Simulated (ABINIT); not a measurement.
Phonon calculation, with input and output: Ga (part 1 of 2)

System: Ga (C2/c, 2 atoms in the cell).
Method: Kohn-Sham DFT of a periodic cell, PBEsol, PseudoDojo NC SR PBEsol v0.4.1 standard, no spin polarisation (ABINIT 10.8.3).

The structure derives from an entry of the Crystallography Open Database.

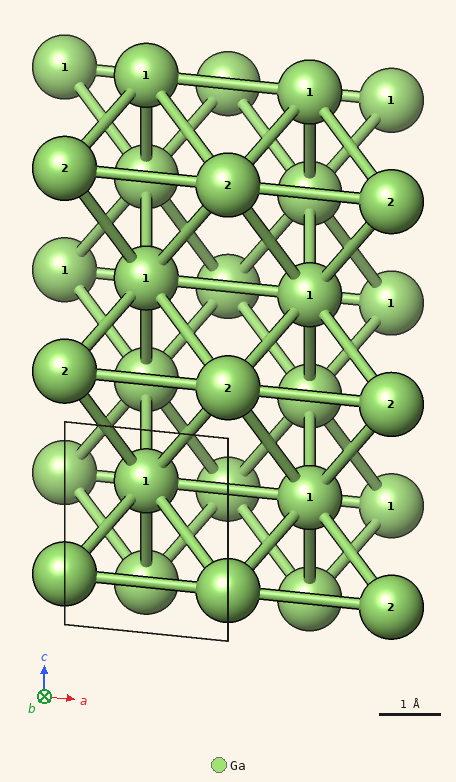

The input geometry (ball-and-stick view of the cell 2 times as large as that of the calculation, set on its symmetry axes, repeated 2 × 1 × 3, along the b axis; atoms are numbered from 1 in the order of the input). An atom can appear more than once, as a periodic image. Near neighbours in the periodic cell (some may lie outside the picture): Ga has 8 Ga at 2.70 to 2.93 Å.

## Input file
```
# Datasets
ndtset 2

# Pseudopotentials
pp_dirpath "./"
pseudos "Ga.upf"

# Structure
acell 3*1.0 Angstrom
rprim
     1.3487437000    -4.0200358800    -0.0458756000
     1.3487437000     4.0200358800    -0.0458756000
    -0.2249957200     0.0000000000     3.3244126300
ntypat 1
znucl 31
natom 2
typat 1 1
chkprim 0
chksymtnons 0
tolsym 1.0e-6
xred
   0.1330535400   0.8669464600            3/4
   0.8669464600   0.1330535400            1/4

# Plane-wave basis
ecut 40.0
ecutsm 0.5

# k points
ngkpt 10 10 8
nshiftk 1
shiftk 0.0 0.0 0.0

# Exchange and correlation
ixc -116133

# Bands and occupations
nband 21
occopt 3
tsmear 0.1 eV

# SCF cycle
nstep 80

# Output
prteig 0
prtebands 0
prtwf 0
prtden 0
prtpot 0

# Dataset 1: ground state
kptopt1 1
tolvrs1 1.0e-15
prtwf1 1
tolwfr1 1.0e-14
nbdbuf1 4
nline1 6

# Dataset 2: response at q = 0 to atomic displacements
rfphon2 1
rfatpol2 1 2
rfdir2 1 1 1
getwfk2 1
kptopt2 2
nqpt2 1
qpt2 0.0 0.0 0.0
tolvrs2 1.0e-8
```

## File mrgddb.in
```
merged_DDB
Ga
2
runo_DS1_DDB
runo_DS2_DDB
```

## File anaddb.abi
```
ddb_filepath "merged_DDB"
output_file "anaddb.abo"
outdata_prefix "ana"
asr 2
chneut 0
dipdip 0
dieflag 0
enunit 0
eivec 1
nph1l 1
qph1l 0.0 0.0 0.0 1.0
```

Hardware: 4 threads of Intel Xeon (Granite Rapids), 32 GiB of memory available, shared host.

Launch command:
```bash
mpirun --bind-to none -np 4 abinit run.abi > log 2>&1
mrgddb < mrgddb.in > mrgddb.log 2>&1
anaddb anaddb.abi > anaddb.log 2>&1
```

## The program's output
```
.Version 10.8.3 of ABINIT
 DATASET    1 : space group C2/c (# 15); Bravais mC (1-face-center monocl.)
================================================================================
 Values of the parameters that define the memory need for DATASET  1.
     intxc =       0    ionmov =       0      iscf =       7    lmnmax =       6
     lnmax =       6     mgfft =      48  mpssoang =       3    mqgrid =    3001
     natom =       2  nloc_mem =       1    nspden =       1   nspinor =       1
    nsppol =       1      nsym =       4    n1xccc =    2501    ntypat =       1
    occopt =       3   xclevel =       2
       mpw =        2951          nfft =       82944          nkpt =         227
================================================================================
================================================================================

 DATASET    2 : space group C2/c (# 15); Bravais mC (1-face-center monocl.)
================================================================================
 Values of the parameters that define the memory need for DATASET  2 (RF).
     intxc =       0      iscf =       7    lmnmax =       6     lnmax =       6
     mgfft =      48  mpssoang =       3    mqgrid =    3001     natom =       2
  nloc_mem =       1    nspden =       1   nspinor =       1    nsppol =       1
      nsym =       4    n1xccc =    2501    ntypat =       1    occopt =       3
   xclevel =       2
      nfft =       82944          nkpt =         404
================================================================================
================================================================================

--------------------------------------------------------------------------------
------------- Echo of variables that govern the present computation ------------
--------------------------------------------------------------------------------
 -outvars: echo values of preprocessed input variables --------
            acell      1.8897261259E+00  1.8897261259E+00  1.8897261259E+00 Bohr
              amu      6.97230000E+01
          chkprim           0
      chksymtnons           0
             ecut      4.00000000E+01 Hartree
           ecutsm      5.00000000E-01 Hartree
           getwfk1          0
           getwfk2          1
                       outvar_i_n : Printing only first  50 k-points.
              ixc     -116133
           jdtset        1    2
                       outvar_i_n : Printing only first  50 k-points.
           kptopt1          1
           kptopt2          2
         kptrlatt       10    0    0      0   10    0      0    0    8
          kptrlen      5.03728082E+01
            natom           2
            nband1         21
            nband2         21
           nbdbuf1          4
           nbdbuf2          2
           ndtset           2
            ngfft          48      48      36
             nkpt1        227
             nkpt2        404
            nline1          6
            nline2          4
             nqpt1          0
             nqpt2          1
            nstep          80
             nsym           4
           ntypat           1
                       prtocc : prtvol=0, do not print more k-points.
                       prtocc : prtvol=0, do not print more k-points.
           occopt           3
        optdriver1          0
        optdriver2          1
           prtden           0
        prtebands           0
           prteig           0
            prtwf1          1
            prtwf2          0
           rfphon1          0
           rfphon2          1
            rprim      1.3487437000E+00 -4.0200358800E+00 -4.5875600000E-02
                       1.3487437000E+00  4.0200358800E+00 -4.5875600000E-02
                      -2.2499572000E-01  0.0000000000E+00  3.3244126300E+00
          spgroup          15
           tolsym      1.00000000E-06
           tolvrs1     1.00000000E-15
           tolvrs2     1.00000000E-08
           tolwfr1     1.00000000E-14
           tolwfr2     0.00000000E+00
           tsmear      3.67493222E-03 Hartree
            typat      1  1
                       outvars : Printing only first  50 k-points.
           xangst      1.1799969100E+00  2.9502758705E+00  2.4474338725E+00
                       1.2924947700E+00 -2.9502758705E+00  7.8522755750E-01
            xcart      2.2298709893E+00  5.5752133911E+00  4.6249797303E+00
                       2.4424611345E+00 -5.5752133911E+00  1.4838650302E+00
             xred      1.3305354000E-01  8.6694646000E-01  7.5000000000E-01
                       8.6694646000E-01  1.3305354000E-01  2.5000000000E-01
            znucl       31.00000

================================================================================

 chkinp: Checking input parameters for consistency, jdtset=   1.

 chkinp: Checking input parameters for consistency, jdtset=   2.

================================================================================
== DATASET  1 ==================================================================

--- !DatasetInfo
iteration_state: {dtset: 1, }
dimensions: {natom: 2, nkpt: 227, mband: 21, nsppol: 1, nspinor: 1, nspden: 1, mpw: 2951, }
cutoff_energies: {ecut:  40.0, pawecutdg:  -1.0, }
electrons: {nelect:   2.60000000E+01, charge:   0.00000000E+00, occopt:   3.00000000E+00, tsmear:   3.67493222E-03, }
meta: {optdriver: 0, ionmov: 0, optcell: 0, iscf: 7, paral_kgb: 0, }
...

 Real(R)+Recip(G) space primitive vectors, cartesian coordinates (Bohr,Bohr^-1):
 R(1)=  2.5487562 -7.5967668 -0.0866923  G(1)=  0.1966268 -0.0658175  0.0133077
 R(2)=  2.5487562  7.5967668 -0.0866923  G(2)=  0.1966268  0.0658175  0.0133077
 R(3)= -0.4251803  0.0000000  6.2822294  G(3)=  0.0054267  0.0000000  0.1595464
 Unit cell volume ucvol=  2.4271687E+02 bohr^3
 Angles (23,13,12)=  9.18493117E+01  9.18493117E+01  1.42886257E+02 degrees

 getcut: wavevector=  0.0000  0.0000  0.0000  ngfft=  48  48  36
         ecut(hartree)=     40.000   => boxcut(ratio)=   2.00947

--- Pseudopotential description ------------------------------------------------
- pspini: atom type   1  psp file is ./Ga.upf
  31.00000  13.00000  180301                  znucl, zion, pspdat
12 -116133 2 -1 1902                          pspcod,pspxc,lmax,lloc,mmax
     nproj     2     2     2

   1.27450386E+03                                ecore*ucvol(ha*bohr**3)
--------------------------------------------------------------------------------

================================================================================

--- !BeginCycle
iteration_state: {dtset: 1, }
solver: {iscf: 7, nstep: 80, nline: 6, wfoptalg: 0, }
tolerances: {tolwfr: 1.00E-14, tolvrs: 1.00E-15, }
...

     iter   Etot(hartree)      deltaE(h)  residm     vres2
 ETOT  1  -152.66755657634    -1.527E+02 7.815E-02 1.812E+01
 ETOT  2  -152.70109958809    -3.354E-02 4.163E-07 1.956E+00
 ETOT  3  -152.70150438264    -4.048E-04 1.139E-05 3.867E-02
 ETOT  4  -152.70150980312    -5.420E-06 1.029E-07 6.116E-04
 ETOT  5  -152.70150984984    -4.672E-08 2.105E-09 1.930E-04
 ETOT  6  -152.70150986942    -1.958E-08 3.040E-10 7.252E-07
 ETOT  7  -152.70150986952    -1.052E-10 2.464E-12 3.812E-08
 ETOT  8  -152.70150986952    -1.137E-13 5.491E-14 4.463E-11
 ETOT  9  -152.70150986953    -1.506E-12 9.744E-15 2.881E-12
 ETOT 10  -152.70150986953    -2.188E-12 9.287E-15 3.348E-13
 ETOT 11  -152.70150986953     1.620E-12 9.400E-15 1.944E-14
 ETOT 12  -152.70150986953    -1.393E-12 9.427E-15 2.163E-16

 At SCF step   12  max residual=  9.43E-15 < tolwfr=  1.00E-14 AND vres2   =  2.16E-16 < tolvrs=  1.00E-15 =>converged.

 Cartesian components of stress tensor (hartree/bohr^3)
  sigma(1 1)= -6.95711090E-05  sigma(3 2)=  0.00000000E+00
  sigma(2 2)=  2.62703487E-05  sigma(3 1)= -2.81540889E-05
  sigma(3 3)=  3.47608956E-05  sigma(2 1)=  0.00000000E+00

--- !ResultsGS
iteration_state: {dtset: 1, }
comment   : Summary of ground state results
lattice_vectors:
- [  2.5487562,  -7.5967668,  -0.0866923, ]
- [  2.5487562,   7.5967668,  -0.0866923, ]
- [ -0.4251803,   0.0000000,   6.2822294, ]
lattice_lengths: [   8.01340,    8.01340,    6.29660, ]
lattice_angles: [ 91.849,  91.849, 142.886, ] # degrees, (23, 13, 12)
lattice_volume:   2.4271687E+02
convergence: {deltae: -1.393E-12, res2:  2.163E-16, residm:  9.427E-15, diffor: null, }
etotal    :  -1.52701510E+02
entropy   :   0.00000000E+00
fermie    :   2.15879391E-01
cartesian_stress_tensor: # hartree/bohr^3
- [ -6.95711090E-05,   0.00000000E+00,  -2.81540889E-05, ]
- [  0.00000000E+00,   2.62703487E-05,   0.00000000E+00, ]
- [ -2.81540889E-05,   0.00000000E+00,   3.47608956E-05, ]
pressure_GPa:   8.3750E-02
xred      :
- [  1.3305E-01,   8.6695E-01,   7.5000E-01, Ga]
- [  8.6695E-01,   1.3305E-01,   2.5000E-01, Ga]
cartesian_forces: # hartree/bohr
- [  8.93579614E-21,   7.49375023E-04,   5.21550473E-21, ]
- [ -8.93579614E-21,  -7.49375023E-04,  -5.21550473E-21, ]
force_length_stats: {min:   7.49375023E-04, max:   7.49375023E-04, mean:   7.49375023E-04, }
...

 Integrated electronic density in atomic spheres:
 ------------------------------------------------
 Atom  Sphere_radius  Integrated_density
    1        2.00000         10.80014494
    2        2.00000         10.80014494
================================================================================

 ----iterations are completed or convergence reached----

 Mean square residual over all n,k,spin=   77.202E-17; max=  94.271E-16
 reduced coordinates (array xred) for    2 atoms
       0.133053540000      0.866946460000      0.750000000000
       0.866946460000      0.133053540000      0.250000000000
 rms dE/dt=  4.6482E-03; max dE/dt=  5.6928E-03; dE/dt below (all hartree)
    1       0.005692827315     -0.005692827315      0.000000000000
    2      -0.005692827315      0.005692827315      0.000000000000

 cartesian coordinates (angstrom) at end:
    1      1.17999691000000     2.95027587047797     2.44743387250000
    2      1.29249477000000    -2.95027587047797     0.78522755750000

 cartesian forces (hartree/bohr) at end:
    1      0.00000000000000     0.00074937502262     0.00000000000000
    2     -0.00000000000000    -0.00074937502262    -0.00000000000000
 frms,max,avg= 4.3265187E-04 7.4937502E-04   0.000E+00  0.000E+00  0.000E+00 h/b

 cartesian forces (eV/Angstrom) at end:
    1      0.00000000000000     0.03853441300443     0.00000000000000
    2     -0.00000000000000    -0.03853441300443    -0.00000000000000
 frms,max,avg= 2.2247854E-02 3.8534413E-02   0.000E+00  0.000E+00  0.000E+00 e/A
 length scales=  1.889726125908  1.889726125908  1.889726125908 bohr
              =  1.000000000000  1.000000000000  1.000000000000 angstroms
 Fermi (or HOMO) energy (hartree) =   0.21588   Average Vxc (hartree)=  -0.41961
 Eigenvalues (hartree) for nkpt= 227  k points:
 kpt#   1, nband= 21, wtk=  0.00125, kpt=  0.0000  0.0000  0.0000 (reduced coord)
  -0.34172   -0.34117   -0.34050   -0.33962   -0.32810   -0.32794   -0.32657   -0.32621
  -0.32611   -0.32111   -0.20627    0.13231    0.15021    0.27060    0.41178    0.58738
   0.60094    0.61365    0.63566    0.70824    0.71778
      occupation numbers for kpt#   1
   2.00000    2.00000    2.00000    2.00000    2.00000    2.00000    2.00000    2.00000
   2.00000    2.00000    2.00000    2.00000    2.00000    0.00000    0.00000    0.00000
   0.00000    0.00000    0.00000    0.00000    0.00000
 prteigrs : prtvol=0 or 1, do not print more k-points.
```

The PBEsol phonon run behind this took 6 min of wall time on 4 MPI ranks of Intel Xeon 6975P-C (Granite Rapids). The machine was shared with other jobs, which can slow a run.
